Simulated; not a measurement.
# TlFe₂Se₂: which moments are parallel?

TlFe₂Se₂ in the tetragonal space group I4/mmm. Collinear spins, LDA. Arrows show the moments; their direction in space is only a way to draw them. Other atoms are drawn small. Thin lines mark a cell that repeats in the calculation.

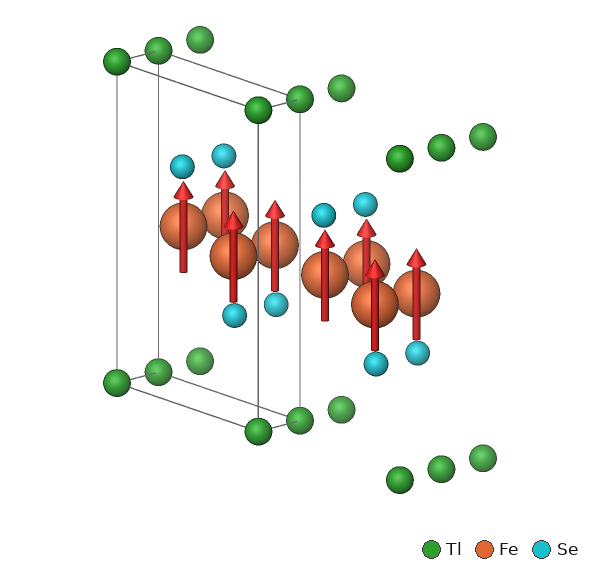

The Fe atoms carry 2.63 μB each, as the program attributes them to the atoms. All Fe moments point the same way: the order is ferromagnetic. One run doesn't tell whether another order has a lower energy.

The run (SCF, LDA, spin-polarised, TlFe2Se2, 5 atoms, k-mesh 12×12×12, cutoff 420 eV) took 51 s on 4 threads of Arm Neoverse V1, shared host.
